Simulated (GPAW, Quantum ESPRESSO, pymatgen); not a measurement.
# YCo5: relaxed cells against the measured structure

A determination of YCo5 (Zeitschrift fuer Metallkunde 82 73 1991; from the Crystallography Open Database) has the symmetry P6/mmm by its coordinates and, in the standard setting, a = 4.9510 Å, c = 3.9750 Å; the temperature isn't stated. Of 1 other database entry left by a screen for date, conditions and known doubts (one for each paper, copies merged, outliers from papers on other subjects dropped), 1 agrees within 0.3 % on the edges; its volume differs by -0.3 %. An edge of 4.945 Å at 290 K is reported in arxiv:1806.04650. The runs start from another database entry of the same phase, not among these (a = 4.9140 Å, c = 3.9820 Å). The calculations give a static lattice, without the thermal and zero-point expansion that the measured cell holds, so a cell somewhat smaller than measured can be the better one. Measured, YCo5 is ferro- or ferrimagnetic below 975 K (arxiv:1806.04650), and the spin runs start from parallel moments. How near does each level of theory come, and at what cost?

Method: plane-wave DFT, scalar-relativistic, without spin-orbit coupling; levels PBEsol, LDA, vdW-DF-cx and PBEsol-D3(BJ), program as each step says, in Quantum ESPRESSO 7.5.

**1. Set-up**

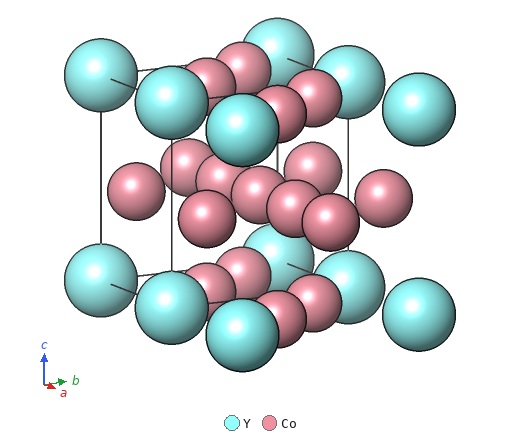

The starting structure, seen slightly off an axis (yttrium teal, cobalt pink). 2×1×1 cells are drawn. Some periodic images of atoms are drawn too.

**2. PBEsol, the base run (Quantum ESPRESSO, GBRV 1.5 ultrasoft)**

PBEsol is the base level; it sets the cell against which the other runs are read. The cutoff is 544 eV.

Input file pw.in:

```
&control
  calculation = 'vc-relax'
  pseudo_dir = './'
  outdir = './tmp'
  disk_io = 'none'
  tstress = .true.
  tprnfor = .true.
  forc_conv_thr = 3.89e-04
  etot_conv_thr = 1.0e-4
  nstep = 60
/
&system
  ibrav = 0
  nat = 6
  ntyp = 2
  ecutwfc = 40
  ecutrho = 240
  occupations = 'smearing'
  smearing = 'fd'
  degauss = 0.00367
  nspin = 2
  starting_magnetization(2) = 0.40
/
&electrons
  conv_thr = 3.0e-08
  mixing_beta = 0.4
  electron_maxstep = 120
/
&ions
/
&cell
  press_conv_thr = 0.15
/
ATOMIC_SPECIES
  Y 88.906 y_pbesol_v1.4.uspp.F.UPF
  Co 58.933 co_pbesol_v1.2.uspp.F.UPF
CELL_PARAMETERS angstrom
  4.91400000 0.00000000 0.00000000
  -2.45700000 4.25564883 0.00000000
  0.00000000 0.00000000 3.98200000
ATOMIC_POSITIONS crystal
  Y 0.00000000 0.00000000 0.00000000
  Co 0.33333333 0.66666667 0.00000000
  Co 0.66666667 0.33333333 0.00000000
  Co 0.50000000 0.00000000 0.50000000
  Co 0.50000000 0.50000000 0.50000000
  Co 0.00000000 0.50000000 0.50000000
K_POINTS automatic
  8 8 8 0 0 0
```

The run is started by

```bash
OMP_NUM_THREADS=1 mpirun -n 4 pw.x -nk 4 -in pw.in > pw.x.log
```

The log of the run:

```text
Program PWSCF v.7.5 starts

     This program is part of the open-source Quantum ESPRESSO suite
     for quantum simulation of materials; please cite
         "P. Giannozzi et al., J. Phys.:Condens. Matter 21 395502 (2009);
         "P. Giannozzi et al., J. Phys.:Condens. Matter 29 465901 (2017);
         "P. Giannozzi et al., J. Chem. Phys. 152 154105 (2020);
          URL
     in publications or presentations arising from this work. More details at

     Parallel version (MPI & OpenMP), running on       4 processor cores
     Number of MPI processes:                 4
     Threads/MPI process:                     1

     MPI processes distributed on     1 nodes
     102332 MiB available memory on the printing compute node when the environment starts

     Current dimensions of program PWSCF are:
     Max number of different atomic species (ntypx) = 10
     Max number of k-points (npk) =  40000
     Max angular momentum in pseudopotentials (lmaxx) =  4
     Message from routine setup:
     using ibrav=0 with symmetry is DISCOURAGED, use correct ibrav instead

     K-points division:     npool     =       4
     Subspace diagonalization in iterative solution of the eigenvalue problem:
     a serial algorithm will be used

     G-vector sticks info
     --------------------
     sticks:   dense  smooth     PW     G-vecs:    dense   smooth      PW
     Sum        1417     955    283                35401    19189    3167

     Using Slab Decomposition

     bravais-lattice index     =            0
     lattice parameter (alat)  =       9.2861  a.u.
     unit-cell volume          =     561.9514 (a.u.)^3
     number of atoms/cell      =            6
     number of atomic types    =            2
     number of electrons       =        96.00
     number of Kohn-Sham states=           58
     kinetic-energy cutoff     =      40.0000  Ry
     charge density cutoff     =     240.0000  Ry
     scf convergence threshold =      3.0E-08
     mixing beta               =       0.4000
     number of iterations used =            8  plain     mixing
     energy convergence thresh.=      1.0E-04
     force convergence thresh. =      3.9E-04
     press convergence thresh. =      1.5E-01
     Exchange-correlation= SLA  PW   PSX  PSC
                           (   1   4  10   8   0   0   0)
     nstep                     =           60

     celldm(1)=   9.286114  celldm(2)=   0.000000  celldm(3)=   0.000000
     celldm(4)=   0.000000  celldm(5)=   0.000000  celldm(6)=   0.000000

     crystal axes: (cart. coord. in units of alat)
               a(1) = (   1.000000   0.000000   0.000000 )
               a(2) = (  -0.500000   0.866025   0.000000 )
               a(3) = (   0.000000   0.000000   0.810338 )

     reciprocal axes: (cart. coord. in units 2 pi/alat)
               b(1) = (  1.000000  0.577350 -0.000000 )
               b(2) = (  0.000000  1.154701  0.000000 )
               b(3) = (  0.000000 -0.000000  1.234053 )

     PseudoPot. # 1 for Y  read from file:
     ./y_pbesol_v1.4.uspp.F.UPF
     Pseudo is Ultrasoft + core correction, Zval = 11.0
     Generated by new atomic code, or converted to UPF format
     Using radial grid of  885 points,  6 beta functions with:
                l(1) =   0
                l(2) =   0
                l(3) =   1
                l(4) =   1
                l(5) =   2
                l(6) =   2
     Q(r) pseudized with  8 coefficients,  rinner =    1.200   1.200   1.200
                                                       1.200   1.200

     PseudoPot. # 2 for Co read from file:
     ./co_pbesol_v1.2.uspp.F.UPF
     Pseudo is Ultrasoft + core correction, Zval = 17.0
     Generated by new atomic code, or converted to UPF format
     Using radial grid of  863 points,  6 beta functions with:
                l(1) =   0
                l(2) =   0
                l(3) =   1
                l(4) =   1
[...]
Q(r) pseudized with  8 coefficients,  rinner =    1.200   1.200   1.200
                                                       1.200   1.200

     atomic species   valence    mass     pseudopotential
     Y                11.00    88.90600     Y ( 1.00)
     Co               17.00    58.93300     Co( 1.00)

     Starting magnetic structure
     atomic species   magnetization
     Y               0.000
     Co              0.400

     24 Sym. Ops., with inversion, found

   Cartesian axes

     site n.     atom                  positions (alat units)
         1        Y      tau(   1) = (   0.0000000   0.0000000   0.0000000  )
         2        Co     tau(   2) = (  -0.0000000   0.5773503   0.0000000  )
         3        Co     tau(   3) = (   0.5000000   0.2886751   0.0000000  )
         4        Co     tau(   4) = (   0.5000000   0.0000000   0.4051689  )
         5        Co     tau(   5) = (   0.2500000   0.4330127   0.4051689  )
         6        Co     tau(   6) = (  -0.2500000   0.4330127   0.4051689  )

     number of k points=    50  Fermi-Dirac smearing, width (Ry)=  0.0037
     [... k-point list left out ...]

     Dense  grid:    35401 G-vectors     FFT dimensions: (  45,  45,  40)

     Smooth grid:    19189 G-vectors     FFT dimensions: (  40,  40,  32)

[...]
1.200   1.200

     atomic species   valence    mass     pseudopotential
     Y                11.00    88.90600     Y ( 1.00)
     Co               17.00    58.93300     Co( 1.00)

     Starting magnetic structure
     atomic species   magnetization
     Y              -0.020
     Co              0.101

     24 Sym. Ops., with inversion, found

   Cartesian axes

     site n.     atom                  positions (alat units)
         1        Y      tau(   1) = (  -0.0000000   0.0000000  -0.0000000  )
         2        Co     tau(   2) = (  -0.0000000   0.5686463   0.0000000  )
         3        Co     tau(   3) = (   0.4924621   0.2843231  -0.0000000  )
         4        Co     tau(   4) = (   0.4924621  -0.0000000   0.3961405  )
         5        Co     tau(   5) = (   0.2462311   0.4264847   0.3961405  )
         6        Co     tau(   6) = (  -0.2462311   0.4264847   0.3961405  )

     number of k points=    50  Fermi-Dirac smearing, width (Ry)=  0.0037
     [... k-point list left out ...]

     Dense  grid:    33397 G-vectors     FFT dimensions: (  45,  45,  40)

     Smooth grid:    18221 G-vectors     FFT dimensions: (  40,  40,  30)

     Estimated max dynamical RAM per process >     121.48 MB

     Estimated total dynamical RAM >     436.99 MB

     Check: negative core charge=   -0.000027
     Generating pointlists ...

     Initial potential from superposition of free atoms

     starting charge      90.9958, renormalised to      96.0000
     Starting wfcs are   78 randomized atomic wfcs

[...]
per-process dynamical memory:    93.1 Mb

     Self-consistent Calculation

[...]
c_bands:  1 eigenvalues not converged
     c_bands:  1 eigenvalues not converged
     c_bands:  1 eigenvalues not converged
     c_bands:  1 eigenvalues not converged
     c_bands:  1 eigenvalues not converged
[...]
total energy              =   -1584.05947541 Ry
[...]
iteration # 16     ecut=    40.00 Ry     beta= 0.40
     Davidson diagonalization with overlap
     ethr =  1.66E-10,  avg # of iterations =  2.8

     total cpu time spent up to now is      601.5 secs

     total energy              =   -1584.05947544 Ry
     estimated scf accuracy    <       0.00000014 Ry

     total magnetization       =     7.08 Bohr mag/cell
     absolute magnetization    =     8.52 Bohr mag/cell

     iteration # 17     ecut=    40.00 Ry     beta= 0.40
     Davidson diagonalization with overlap
     ethr =  1.48E-10,  avg # of iterations =  2.2

     total cpu time spent up to now is      606.4 secs

     total energy              =   -1584.05947545 Ry
     estimated scf accuracy    <          7.9E-09 Ry

     total magnetization       =     7.08 Bohr mag/cell
     absolute magnetization    =     8.52 Bohr mag/cell

     iteration # 18     ecut=    40.00 Ry     beta= 0.40
     Davidson diagonalization with overlap
     ethr =  8.20E-12,  avg # of iterations =  2.7

     total cpu time spent up to now is      612.0 secs

     total energy              =   -1584.05947545 Ry
     estimated scf accuracy    <          2.1E-09 Ry

     total magnetization       =     7.08 Bohr mag/cell
     absolute magnetization    =     8.52 Bohr mag/cell

     iteration # 19     ecut=    40.00 Ry     beta= 0.40
     Davidson diagonalization with overlap
     ethr =  2.14E-12,  avg # of iterations =  2.8

     total cpu time spent up to now is      617.1 secs

     total energy              =   -1584.05947545 Ry
     estimated scf accuracy    <          5.0E-10 Ry

     total magnetization       =     7.08 Bohr mag/cell
     absolute magnetization    =     8.52 Bohr mag/cell

     iteration # 20     ecut=    40.00 Ry     beta= 0.40
     Davidson diagonalization with overlap
     ethr =  5.17E-13,  avg # of iterations =  2.5

     Magnetic moment per site  (integrated on atomic sphere of radius R)
[...]
atom   2 (R=0.202)  charge= 15.4593  magn=  1.5406
     atom   3 (R=0.202)  charge= 15.4593  magn=  1.5406
     atom   4 (R=0.202)  charge= 15.4482  magn=  1.5645
     atom   5 (R=0.202)  charge= 15.4482  magn=  1.5645
     atom   6 (R=0.202)  charge= 15.4482  magn=  1.5645

     total cpu time spent up to now is      622.1 secs

     End of self-consistent calculation
     [... eigenvalues left out ...]
     the Fermi energy is    16.6084 ev

!    total energy              =   -1584.05947545 Ry
     estimated scf accuracy    <          3.7E-11 Ry
     smearing contrib. (-TS)   =      -0.00596042 Ry
     internal energy E=F+TS    =   -1584.05351503 Ry

     The total energy is F=E-TS. E is the sum of the following terms:
     one-electron contribution =    -986.97135576 Ry
     hartree contribution      =     548.02096397 Ry
     xc contribution           =    -189.04707541 Ry
     ewald contribution        =    -956.05604784 Ry

     total magnetization       =     7.08 Bohr mag/cell
     absolute magnetization    =     8.52 Bohr mag/cell

     convergence has been achieved in  20 iterations

     Forces acting on atoms (cartesian axes, Ry/au):

[...]
atom    2 type  2   force =    -0.00000000   -0.00000000   -0.00000000
     atom    3 type  2   force =    -0.00000000   -0.00000000   -0.00000000
     atom    4 type  2   force =     0.00000000   -0.00000000    0.00000000
     atom    5 type  2   force =    -0.00000000    0.00000000   -0.00000000
     atom    6 type  2   force =    -0.00000000    0.00000000   -0.00000000

     Total force =     0.000000     Total SCF correction =     0.000000

     Computing stress (Cartesian axis) and pressure

          total   stress  (Ry/bohr**3)                   (kbar)     P=        0.29
   0.00000117   0.00000000   0.00000000            0.17        0.00        0.00
   0.00000000   0.00000117   0.00000000            0.00        0.17        0.00
   0.00000000   0.00000000   0.00000349            0.00        0.00        0.51

     Message from routine punch:
     Nothing written, as per user request (disk_io='none')

     [... timings left out ...]
=------------------------------------------------------------------------------=
   JOB DONE.
=------------------------------------------------------------------------------=
```

Run time: 10 min. Hardware: 4 MPI ranks of Intel Xeon 6975P-C (Granite Rapids), shared host; peak memory 0.65 GiB.

Step by step:

```
step  energy less that of the first step (eV)  largest force (eV/Å)  volume (Å³)
   1                                   0.0000                0.0000        83.27
   2                                  -0.1049                0.0000        79.98
   3                                  -0.1117                0.0000        78.99
   4                                  -0.1118                0.0000        78.96
   5                                  -0.1118                0.0000        78.96
   6                                  -0.1118                0.0000        78.97
   7                                  -0.1118                0.0000        79.00
   8                                  -0.1118                0.0000        78.98
   9                                  -0.1096                0.0000        78.98
```

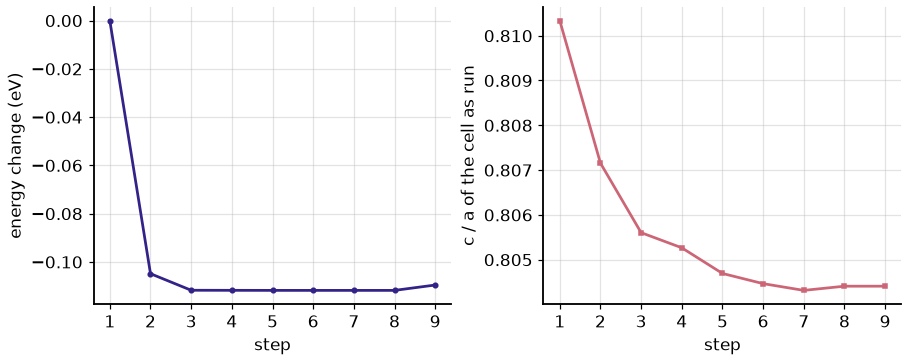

Energy and cell shape along the relaxation.

```
conventional cell, symmetrised  before  after  change
                         a (Å)   4.914  4.840  -1.5 %
                         b (Å)   4.914  4.840  -1.5 %
                         c (Å)   3.982  3.893  -2.2 %
              volume (Å³/atom)   13.88  13.16  -5.2 %
```

The relaxed structure:

```
Y Co
1.0
     4.83992    0.00000    0.00000
    -2.41996    4.19149    0.00000
     0.00000    0.00000    3.89327
Y Co
1 5
Direct
  0.00000 0.00000 0.00000
  0.33333 0.66667 0.00000
  0.66667 0.33333 0.00000
  0.50000 0.00000 0.50000
  0.50000 0.50000 0.50000
  0.00000 0.50000 0.50000
```

Quantum ESPRESSO ends a cell relaxation with one calculation on a basis chosen anew, whose energy isn't comparable with those of the walk. The program keeps the symmetry of the start, so no distortion to lower symmetry was tested.

Conventional cell: a = 4.8399 Å (-2.24 %), c = 3.8933 Å (-2.06 %); volume 13.163 Å³ an atom; total moment 7.08 μB a primitive cell.

PBEsol: volume error -6.4 %.

**3. LDA**

The local density approximation comes next; it usually gives cells that are too small.

Edit pw.in of step 2 so:

```diff
@@ -34,4 +34,4 @@
 ATOMIC_SPECIES
-  Y 88.906 y_pbesol_v1.4.uspp.F.UPF
-  Co 58.933 co_pbesol_v1.2.uspp.F.UPF
+  Y 88.906 y_lda_v1.4.uspp.F.UPF
+  Co 58.933 co_lda_v1.2.uspp.F.UPF
 CELL_PARAMETERS angstrom
```

The log of the run:

```text
[banner, memory and clock lines left out]
Program PWSCF v.7.5 starts

          URL

     Message from routine setup:
     using ibrav=0 with symmetry is DISCOURAGED, use correct ibrav instead

     G-vector sticks info

     bravais-lattice index     =            0
     lattice parameter (alat)  =       9.2861  a.u.
     unit-cell volume          =     561.9514 (a.u.)^3
     number of atoms/cell      =            6
[...]
Computing stress (Cartesian axis) and pressure

          total   stress  (Ry/bohr**3)                   (kbar)     P=        1.49
[...]
0.00000000   0.00000971  -0.00000000            0.00        1.43       -0.00
  -0.00000000  -0.00000000   0.00001093           -0.00       -0.00        1.61

     Message from routine punch:
     Nothing written, as per user request (disk_io='none')

     [... timings left out ...]
[key lines of the parts left out:]
!    total energy              =   -1584.57642412 Ry
total magnetization       =     6.66 Bohr mag/cell
the Fermi energy is    17.1097 ev
convergence has been achieved in  25 iterations
```

Elapsed: 11 min, on 4 MPI ranks; peak memory 0.65 GiB; 42 min of CPU time.

Conventional cell: a = 4.7697 Å (-3.66 %), c = 3.8553 Å (-3.01 %); volume 12.660 Å³ an atom; total moment 6.66 μB a primitive cell.

LDA: volume error -10.0 %, against -6.4 % for PBEsol; the edges move by 1.45 % at most.

**4. vdW-DF-cx**

vdW-DF-cx is a nonlocal functional that holds dispersion in the density itself; it runs on the PBE potentials.

Edit pw.in of step 3 so:

```diff
@@ -20,2 +20,3 @@
   degauss = 0.00367
+  input_dft = 'vdw-df-cx'
   nspin = 2
@@ -34,4 +35,4 @@
 ATOMIC_SPECIES
-  Y 88.906 y_lda_v1.4.uspp.F.UPF
-  Co 58.933 co_lda_v1.2.uspp.F.UPF
+  Y 88.906 y_pbe_v1.4.uspp.F.UPF
+  Co 58.933 co_pbe_v1.2.uspp.F.UPF
 CELL_PARAMETERS angstrom
```

The log of the run:

```text
[banner, memory and clock lines left out]
Program PWSCF v.7.5 starts

          URL

     IMPORTANT: XC functional enforced from input :
     Exchange-correlation= VDW-DF-CX
                           (   1   4  27   0   1   0   0)
     Any further DFT definition will be discarded
     Please, verify this is what you really want

     Message from routine setup:
[...]
Message from routine punch:
     Nothing written, as per user request (disk_io='none')

     [... timings left out ...]
Note: The following floating-point exceptions are signalling: IEEE_UNDERFLOW_FLAG IEEE_DENORMAL
Note: The following floating-point exceptions are signalling: IEEE_UNDERFLOW_FLAG IEEE_DENORMAL
Note: The following floating-point exceptions are signalling: IEEE_UNDERFLOW_FLAG IEEE_DENORMAL
Note: The following floating-point exceptions are signalling: IEEE_UNDERFLOW_FLAG IEEE_DENORMAL
[key lines of the parts left out:]
!    total energy              =   -1584.16748423 Ry
total magnetization       =     7.01 Bohr mag/cell
the Fermi energy is    16.6354 ev
convergence has been achieved in  21 iterations
```

Run time: 11 min. Hardware: 4 MPI ranks; peak memory 0.8 GiB.

Conventional cell: a = 4.8398 Å (-2.25 %), c = 3.8954 Å (-2.00 %); volume 13.170 Å³ an atom; total moment 7.01 μB a primitive cell.

vdW-DF-cx: volume error -6.4 %, against -6.4 % for PBEsol; the edges move by 0.05 % at most.

[end of part 1 of 2]

[Logs are printed without paths, hosts, clocks, repeated set-up lines and the standing remarks that a program may print on its own settings, such as how far it seeks lower states.]

[Hosts, paths, dates, database ids (printed as entryN), source tags and the programs' standing remarks are cut or masked in the printed files.]

[Quantum ESPRESSO's closing line is left out.]
